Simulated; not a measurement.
**A series of single points on Bi$_{2}$Te$_{2}$Se**

System: Bi$_{2}$Te$_{2}$Se (R-3m, 5 atoms in the cell).
Method: Kohn-Sham DFT of a periodic cell, PBE, all-electron LAPW, scalar-relativistic, no spin polarisation.

The 5 runs differ only in the geometry, by a strain of the cell at fixed fractional positions. Against run 3, the strain is εxy = η. The structure derives from a Materials Project entry.

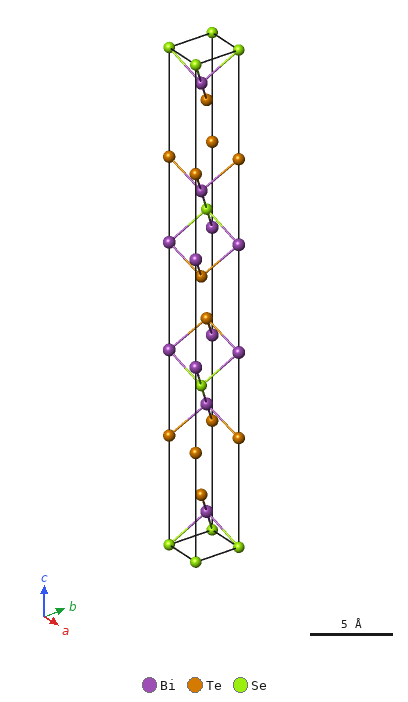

Figure 1. The structure of run 3 (ball-and-stick view of the cell 3 times as large as that of the calculation, set on its symmetry axes, seen slightly off an axis).

## Input of run 3
```yaml
crystal:
  lattice:
    - [2.1609687617, 1.2476358963, 10.5855712543]
    - [-2.1609687617, 1.2476358963, 10.5855712543]
    - [0.0, -2.4952717926, 10.5855712543]
  atoms:
    - { symbol: Bi, position: [0.39172124, 0.39172124, 0.39172124] }
    - { symbol: Bi, position: [0.60827876, 0.60827876, 0.60827876] }
    - { symbol: Te, position: [0.78040487, 0.78040487, 0.78040487] }
    - { symbol: Te, position: [0.21959513, 0.21959513, 0.21959513] }
    - { symbol: Se, position: [0.0, 0.0, 0.0] }
kpoints:
  mp_grid: { grid: [7, 7, 7] }
scf:
  occupations: { method: fermi_dirac, width: 0.05 }
hamiltonian:
  xc: pbe
  pseudopotentials: { kind: all_electron, lapw: { basis_error: 0.002 } }
output:
  forces: true
  stress: true
  eigenvalues: true
```

Command:
```bash
dft run input.yaml --threads 4 --pin off --max-ram 12288MiB --backend cpu --events-out ev --progress --plain --runs-dir out
```

Run 4 differs from it as follows:
```diff
-    - [2.1609687617, 1.2476358963, 10.5855712543]
-    - [-2.1609687617, 1.2476358963, 10.5855712543]
-    - [0.0, -2.4952717926, 10.5855712543]
+    - [2.1734451207, 1.2692455839, 10.5855712543]
+    - [-2.1484924027, 1.2260262087, 10.5855712543]
+    - [-0.0249527179, -2.4952717926, 10.5855712543]
```

## Results, with one run withheld

```csv
run,strain parameter η (%),"free energy per atom, from the lowest run given (meV)",pressure (GPa),gap on the mesh (eV)
1,−2.0000,5.72,0.96,0.41
2,−1.0000,1.46,0.91,0.46
3,0.0000,0.00,0.90,0.47
4,1.0000,?,?,?
5,2.0000,5.72,0.96,0.41
```

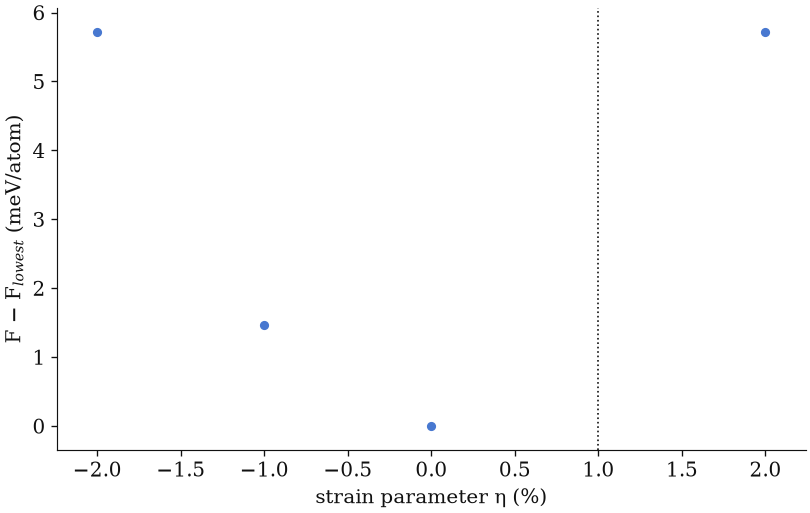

Figure 2. Free energy per atom of the runs given; the dotted line marks run 4.

Estimate the energy of run 4 from the others.

A quadratic polynomial in the coordinate, fitted to the 4 runs given, misses them by at most 0.02 meV per atom. With x = η + 0.2500, it reads F = 0.10284 − 0.71582 x + 1.4273 x² (meV per atom). At run 4 it gives 1.44 meV per atom, and the run itself gives 1.46. The fit has its minimum at η = 0.0008 %. The gap on the mesh lies between 0.41 eV (run 1) and 0.47 eV (run 3); run 4 has 0.46 eV. These are gaps of this functional on this mesh, which can miss the band edges; they aren't the measured gap.

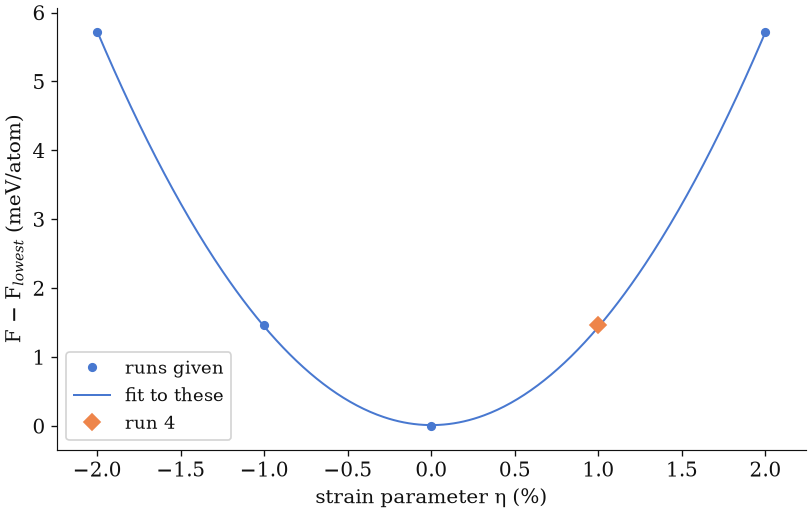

Figure 3. The fit and the withheld run.

## Output, shortened to warnings, some set-up lines, iterations and results (run 4)
```
Basis set: ecut = 193.25401602777137 eV, 1021 PW (Γ), FFT grids on a1−a2, a2−a3, a2, exchange–correlation at level 2
Symmetry: 2 space group operations
k-points: 172 of 343
Initial density: superposition of atomic densities (chi_scale 0.1, normalization cell, long waves 10 % of neutral atoms (reshape's long-wave potential 1.10 eV rms, cloud 2.68 Å wide))
[...]
SCF iter   1: F=—  HF=-1607308.337989 eV  |F-HF|=—  |Δ(HF+E_count)|=         —  Δρ=1.99e-2  dr2=1.67e0  ethr=1.14e-3  ⟨swp⟩=2.1  Hψ=92579  notcnv=0
SCF iter   2: F=—  HF=-1607307.864718 eV  |F-HF|=—  |Δ(HF+E_count)|=   4.73e-1  Δρ=7.46e-3  dr2=2.05e-1  ethr=1.14e-3  ⟨swp⟩=2.8  Hψ=47205  notcnv=0
SCF iter   3: F=—  HF=-1607307.863586 eV  |F-HF|=—  |Δ(HF+E_count)|=   1.13e-3  Δρ=5.10e-3  dr2=1.11e-1  ethr=1.40e-4  ⟨swp⟩=2.0  Hψ=45886  notcnv=0
SCF iter   4: F=—  HF=-1607307.874664 eV  |F-HF|=—  |Δ(HF+E_count)|=         —  Δρ=2.83e-3  dr2=1.16e-1  ethr=7.62e-5  ⟨swp⟩=2.0  Hψ=43415  notcnv=0
SCF iter   5: F=—  HF=-1607307.865885 eV  |F-HF|=—  |Δ(HF+E_count)|=   8.78e-3  Δρ=5.28e-4  dr2=2.03e-3  ethr=1.39e-6  ⟨swp⟩=2.0  Hψ=72942  notcnv=0
SCF iter   6: F=—  HF=-1607307.865486 eV  |F-HF|=—  |Δ(HF+E_count)|=   3.99e-4  Δρ=2.00e-4  dr2=1.02e-4  ethr=1.39e-6  ⟨swp⟩=2.0  Hψ=44379  notcnv=0
SCF iter   7: F=—  HF=-1607307.865594 eV  |F-HF|=—  |Δ(HF+E_count)|=   1.08e-4  Δρ=6.96e-5  dr2=1.36e-5  ethr=6.99e-8  ⟨swp⟩=3.0  Hψ=45837  notcnv=0
SCF iter   8: F=—  HF=-1607307.865611 eV  |F-HF|=—  |Δ(HF+E_count)|=   1.70e-5  Δρ=2.33e-5  dr2=2.40e-6  ethr=9.33e-9  ⟨swp⟩=3.0  Hψ=46037  notcnv=0
SCF iter   9: F=—  HF=-1607307.865613 eV  |F-HF|=—  |Δ(HF+E_count)|=   1.96e-6  Δρ=7.36e-6  dr2=2.55e-7  ethr=1.64e-9  ⟨swp⟩=3.0  Hψ=46160  notcnv=0
SCF iter  10: F=-1607307.865613 eV  HF=-1607307.865613 eV  |F-HF|=3.75e-8  |Δ(HF+E_count)|=   3.05e-7  Δρ=2.68e-6  dr2=2.59e-8  ethr=1.75e-10  ⟨swp⟩=3.0  Hψ=46145  notcnv=0
SCF 1 converged in 10 iterations: F = -1607307.865613 eV  dr2 = 2.59e-8
SCF converged after 10 iterations
Free energy (F): -1607307.865613 eV
Harris-Foulkes:  -1607307.865613 eV  (|F-HF|=3.75e-8)
Internal energy: -1607307.865540 eV  (E = F + TS)
E sigma→0 (E₀):  -1607307.865577 eV
Entropy (-TS):   -0.000073 eV (-0.015 meV/atom)
Fermi energy:    10.604437 eV
--- Per-component energies (eV) ---
  E_band       = -9387.275157
  E_kinetic    = 1814276.770382
  E_xc         = -33588.528285
  E_electrostatic = -3387996.107638  (all electrons and nuclei)
  E_smearing   = -0.000073  (= −TS)
  E_closure    = 0.000000  (closes the sum)
  E_atoms      = -1607288.857387  (free atoms, spherical and without spin; not in F)
  Σ components = -1607307.865613   (vs F -1607307.865613, Δ=0.00e0)
  Basis errors (estimates in eV, not in F): energy 6.6e-4 per atom: plane waves 6.0e-4 (3.4e-4 summed), levels above the bands 8.0e-72, relativity 9.4e-8, radial functions 6.3e-5, core shells 2.8e-8; eigenvalues (radial functions only) 2.1e-5; not estimated: angular momenta, meshes, grids; target …
--- Forces (eV/Å), atoms counted from 1 ---
  atom   1  Bi    -0.03984766     0.00103200    -0.05105455
  atom   2  Bi     0.03984766    -0.00103200     0.05105455
  atom   3  Te     0.08565165    -0.00211345     0.14306772
  atom   4  Te    -0.08565165     0.00211345    -0.14306772
  atom   5  Se     0.00000000     0.00000000     0.00000000
  max |Σ_I F_I| component: 0.00e0 eV/Å
--- Stress (GPa, compression-positive) ---
        0.939038      -0.653579       0.478426
       -0.653579       0.937191      -0.011224
        0.478426      -0.011224       0.864091
  P = ⅓ Tr σ = 0.9134 GPa (9.134 kbar)
```

Notes: Spin–orbit coupling is left out, which matters for Bi.

Time and hardware: 5 timed runs behind this (PBE single point; inputs of 5 atoms) took 33 s to 2.6 min of wall time each (median 2.2 min), on 4 threads of AMD EPYC 7R43 (Zen 3). The hosts were shared, and the program was a development build.
